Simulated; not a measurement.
# Single-point calculation, with input and output: AlN

- system: AlN (4 atoms in the cell)
- method: DFT r2SCAN, scalar-relativistic, plane waves, PAW, no spin polarisation

The structure derives from an entry of the Crystallography Open Database. It belongs to a series of runs on one base structure; here: all atoms moved at random (sigma 0.3 A a component). Figures and captions count atoms from 1; the log counts them from 0 in places.

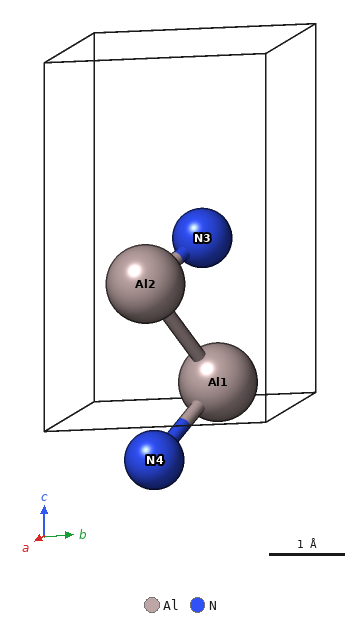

Fig. 1: The structure (ball-and-stick view of the cell of the calculation, seen slightly off an axis; atoms are numbered from 1 in the order of the input). An atom can appear more than once, as a periodic image.

**Input file**
```yaml
crystal:
  lattice:
    - [3.1110021516, 0.0, 0.0]
    - [-1.5555010758, 2.6942068945, 0.0]
    - [0.0, 0.0, 4.978]
  atoms:
    - { symbol: Al, position: [0.352283431, 0.6382410458, 0.0655579281] }
    - { symbol: Al, position: [0.5876046065, 0.3637447564, 0.357642934] }
    - { symbol: "N", position: [0.3907633419, 0.5759939105, 0.4612780398] }
    - { symbol: "N", position: [0.6693486207, 0.4220202872, 0.8855210981] }
basis:
  ecutwfc: 500
kpoints:
  mp_grid: { grid: [12, 12, 6] }
hamiltonian:
  xc: r2scan
scf:
  occupations: { method: gaussian, width: 0.05 }
output:
  forces: true
  stress: true
  eigenvalues: true
  write_density: true
  write_potential: true
  elf: true
  volumetric_format: npy
```

Run on 1 thread of Intel Xeon @ 2.70GHz, 189 GiB of memory available, shared host.

Launch command:
```bash
dft run input.yaml --threads 1 --pin off --max-ram 2560MiB --backend cpu --events-out ev --progress --plain --runs-dir out
```

**The program's output**
```
Engine: dft, x86_64-unknown-linux-gnu
Pseudopotentials: kind: paw
Pseudopotential: Al, paw, valence charge 3, recommended cutoff 500 eV (meta_gga), Al.paw
Pseudopotential: N, paw, valence charge 5, recommended cutoff 500 eV (meta_gga), N.paw
Functional definition: r2SCAN
  parameter k0 = 0.174
  parameter k1 = 0.065
  parameter a1 = 4.9479
  exchange = r2scan_x(k0 = k0, k1 = k1, a1 = a1)
  correlation = r2scan_c
Crystal: 4 atoms, lattice volume = 41.724 Å³
Basis set: ecut = 500 eV, 1087 PW (Γ), exchange–correlation on 96×96×160 points (64 copies of the dense FFT grid, shifted against one another)
Bands: 12, of which v1, the nominal top of the filled ones, is band 8 counted from 1 (7 counted from 0)
Symmetry: 1 space group operations
Space group: P1 (ITA 1), of the structure as read, at distance tolerance 3.5e-5 Å
k-points: 436 of 864 (time reversal used)
Non-local potential: Al, projectors of the file, l = 0: 2, l = 1: 2, l = 2: 1
Non-local potential: N, projectors of the file, l = 0: 2, l = 1: 2, l = 2: 1
PAW form: soft (Blöchl's): semilocal exchange-correlation on the pseudo side does not see the compensation charge
PAW frozen core: Al, regenerated for the run's functional (the file was generated under x = pbe(κ = 0.804, μ = 0.2195149727645171), c = pbe(β = 0.06672455060314922))
PAW frozen core: N, regenerated for the run's functional (the file was generated under x = pbe(κ = 0.804, μ = 0.2195149727645171), c = pbe(β = 0.06672455060314922))
PAW one-centre angular grid: Al, 302 points (default); XC on 160 Gauss nodes
PAW one-centre angular grid: N, 302 points (default); XC on 160 Gauss nodes
Initial density: superposition of atomic densities (neutral atoms: chi_scale 0, normalization atom), corrected by the library's trained network
Initial wavefunctions: pseudopotential atomic-orbital guess
Functional: x = r2scan, c = r2scan; τ floored in thin density (d = 2e-4 eV/Å³)
SCF iter   1: F=—  HF=-1838.134364 eV  |F-HF|=—  |Δ(HF+E_count)|=         —  Δρ=1.75e-2  dr2=6.60e-2  dr2_τ=5.75e-1  ethr=1.77e-3  ⟨swp⟩=6.4  Hψ=40479  notcnv=0
preconditioner: auto → none  [insulator: Δε(μ)=1.651 eV  Ē_g=12.199 eV  σ=0.050 eV  W_gap=1.00  n_scr=2 (ndim 8)  ℏωp=23.0 eV  f_vac=0.000  D(μ)=0.00/eV (n_scr^D=0)  ε∞_Penn≈4.6]
SCF iter   2: F=—  HF=-1838.239882 eV  |F-HF|=—  |Δ(HF+E_count)|=   1.06e-1  Δρ=9.94e-3  dr2=1.87e-2  dr2_τ=2.45e-3  ethr=4.12e-4  ⟨swp⟩=2.6  Hψ=14299  notcnv=0
SCF iter   3: F=—  HF=-1838.250062 eV  |F-HF|=—  |Δ(HF+E_count)|=   1.02e-2  Δρ=7.03e-3  dr2=3.51e-2  dr2_τ=2.82e-3  ethr=1.17e-4  ⟨swp⟩=2.2  Hψ=10133  notcnv=0
SCF iter   4: F=—  HF=-1838.243746 eV  |F-HF|=—  |Δ(HF+E_count)|=   6.32e-3  Δρ=1.52e-3  dr2=1.27e-3  dr2_τ=1.71e-4  ethr=1.17e-4  ⟨swp⟩=2.6  Hψ=9362  notcnv=0
SCF iter   5: F=—  HF=-1838.243610 eV  |F-HF|=—  |Δ(HF+E_count)|=   1.37e-4  Δρ=4.71e-4  dr2=8.42e-5  dr2_τ=1.05e-5  ethr=7.91e-6  ⟨swp⟩=2.1  Hψ=9050  notcnv=0
SCF iter   6: F=—  HF=-1838.243599 eV  |F-HF|=—  |Δ(HF+E_count)|=   1.09e-5  Δρ=1.81e-4  dr2=5.72e-6  dr2_τ=3.72e-7  ethr=5.26e-7  ⟨swp⟩=2.6  Hψ=8321  notcnv=0
SCF iter   7: F=—  HF=-1838.243604 eV  |F-HF|=—  |Δ(HF+E_count)|=   5.71e-6  Δρ=3.41e-5  dr2=2.51e-7  dr2_τ=1.83e-8  ethr=3.58e-8  ⟨swp⟩=2.1  Hψ=8426  notcnv=0
SCF iter   8: F=-1838.243605 eV  HF=-1838.243605 eV  |F-HF|=9.18e-9  |Δ(HF+E_count)|=   2.05e-7  Δρ=1.06e-5  dr2=2.79e-8  dr2_τ=1.64e-9  ethr=6.25e-10  ⟨swp⟩=11.7  Hψ=45558  notcnv=0
SCF 1 converged in 8 iterations: F = -1838.243605 eV  dr2 = 2.79e-8
  greatest PAW one-centre occupation: 0.838 electrons in one spin orbital (limit 2), on the N atom at site 2 (counted from 0), in its partial waves of l = 0
```

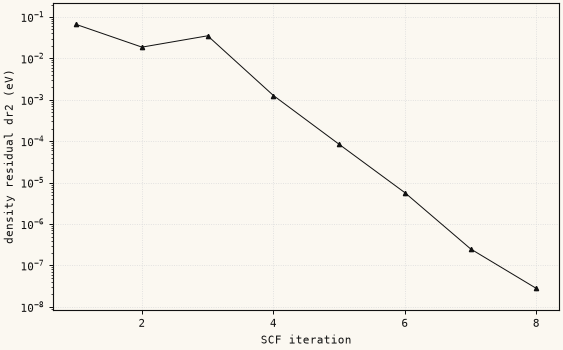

Fig. 2: Convergence of the self-consistent field: density residual dr2 against the SCF iteration. The residual falls almost steadily, with no more than small rises.

```
SCF converged after 8 iterations
Free energy (F): -1838.243605 eV
Harris-Foulkes:  -1838.243605 eV  (|F-HF|=9.18e-9)
Internal energy: -1838.243605 eV  (E = F + TS)
E sigma→0 (E₀):  -1838.243605 eV
Fermi energy:    8.309367 eV
--- Per-component energies (eV) ---
  E_band       = 18.287074
  E_kinetic    = 329.993354
  E_local      = -476.475391  (includes V_loc(G=0)·N_el)
  E_nonlocal   = 123.349357
  E_hartree    = 159.292565
  E_xc         = -198.327894
  E_vxc        = -239.450266  (∫ρ·V_xc dr)
  E_paw        = -1209.264632  (= ΣΔE_a)
  E_vpaw       = -51.009504  (= ΣTr[D̂ρ^β])
  E_aug_tail   = 0.000034  (compensation charges beyond the density's cutoff)
  E_vtau       = 13.292840  (kinetic-family band-sum trace: ∫τ·v_τ [+ j·A + Jᵃ·Aᵃ] dr)
  E_ewald      = -566.631653
  E_core_change = -0.179345  (= ΣΔE_core)
  E_smearing   = -0.000000  (= −TS)
  E_closure    = -0.000000  (closes the sum)
  Σ components = -1838.243605   (vs F -1838.243605, Δ=0.00e0)
--- Forces (eV/Å), atoms counted from 1 ---
  atom   1  Al    -7.13459611     3.78565670    -7.88672632
  atom   2  Al    51.58175278   -30.87739832   -15.12941276
  atom   3  N    -48.73123160    29.59395326    18.10629907
  atom   4  N      4.28400181    -2.50216833     4.90993473
  max |Σ_I F_I| component: 9.47e-5 eV/Å
--- Stress (GPa, compression-positive) ---
      199.935852    -119.229186     -90.855490
     -119.228861      73.283923      56.695710
      -90.855280      56.695718      52.313327
  P = ⅓ Tr σ = 108.5110 GPa (1085.110 kbar)
--- Band table (eV; the first three rows and the last of 436) ---
  k-point 0: bands = ["-9.7640", "-7.1030", "-0.2210", "5.2362", "5.4242", "6.6571", "6.7913", "7.4561", "9.1461", "13.7587", "16.5331", "16.9768"]
  k-point 1: bands = ["-9.6832", "-7.2890", "0.1493", "5.2363", "5.3095", "6.1337", "6.6589", "7.4649", "9.6787", "13.7914", "16.4563", "16.8067"]
  k-point 2: bands = ["-9.4852", "-7.6793", "1.0833", "4.3235", "5.2545", "5.8601", "6.5090", "7.4702", "10.3869", "13.9585", "16.0165", "16.5979"]
  k-point 435: bands = ["-7.8962", "-6.5857", "0.1613", "1.5145", "4.5061", "5.0475", "6.1573", "6.3958", "9.3918", "10.4977", "14.7635", "16.0545"]
```

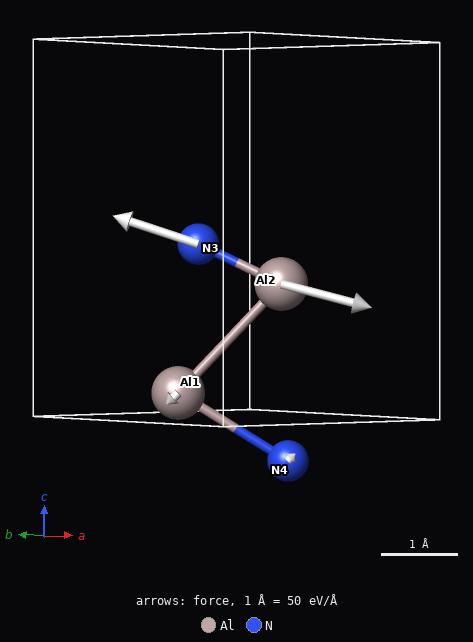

Fig. 3: Forces on the atoms as white arrows (ball-and-stick view of the cell of the calculation, seen at an oblique angle; atoms are numbered from 1 in the order of the input). The largest act on Al2 (61.99 eV/Å); N3 (59.82 eV/Å). The geometry is not a stationary point of this energy.

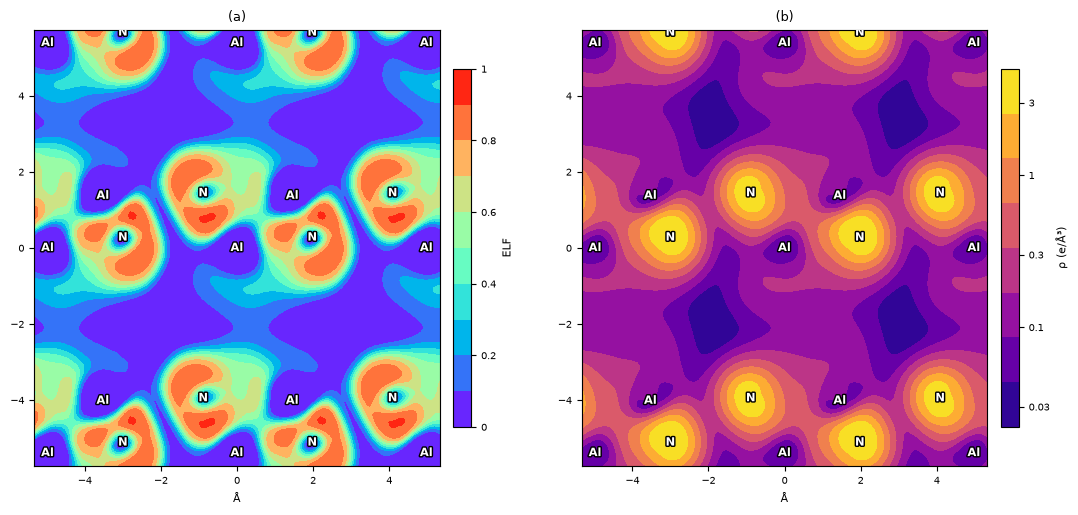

Fig. 4: (a) ELF; (b) valence charge density (pseudo) on the (110) plane of the conventional cell. Al–N (1.22 Å): ρ is about 1.8 e/Å³ halfway; the ELF is about 0.65 at the midpoint. Al–Al (2.00 Å): the density is about 0.47 e/Å³ at the midpoint, a local maximum along the line; the ELF is about 0.50 at the midpoint. Away from the nuclei the density in this plane falls to 0.02 e/Å³ at its lowest. In a PAW calculation such maps are meaningful between the atoms, not at the nuclei.

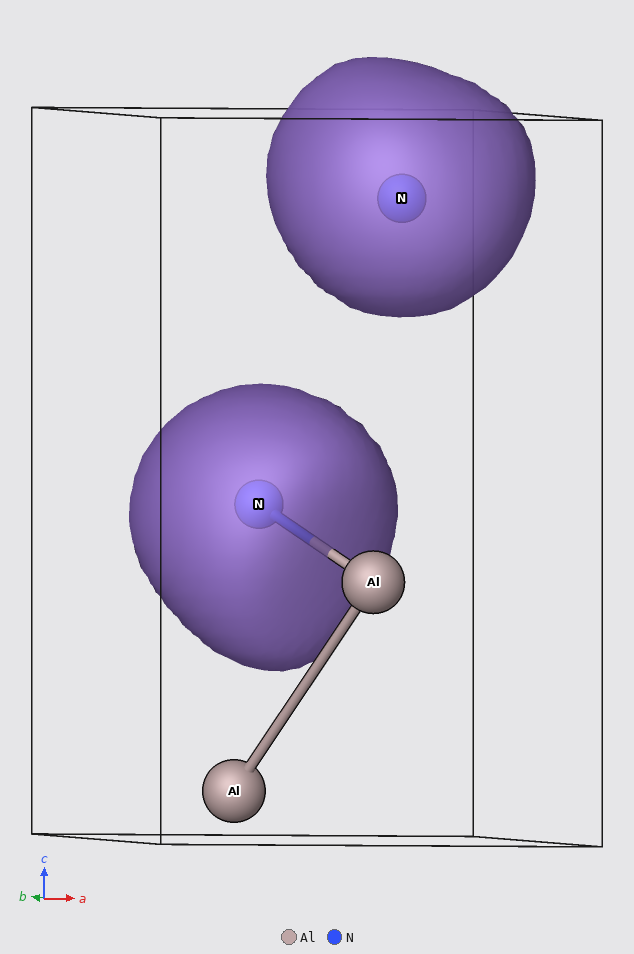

Fig. 5: Isosurface of the valence pseudo-density at 0.6 e/Å³ (purple), seen at an oblique angle. Sticks mark near contacts. The outline is the cell set on symmetry axes. At this value the density breaks into separate islands; it holds about 55 % of the electrons treated as valence. It is pinched off along the Al–Al (2.00 Å) contacts. On the grid the lowest density along these lines, outside the cores, is 1.4 e/Å³ (Al–N, 1.22 Å) and 0.45 e/Å³ (Al–Al, 2.00 Å).

**Summary**

| quantity | value |
| --- | --- |
| outcome | converged |
| space group (tolerance 0.01 Å) | P1 (1) |
| electrons treated | 16 |
| free energy | −1838.2436 eV |
| Fermi energy | 8.309 eV |
| gap on the k-point mesh | 1.67 eV |
| pressure | 108.51 GPa |
| largest force (length of the vector) | 61.992 eV/Å |
| wall time | 48 s |
| peak memory | 0.7 GiB |
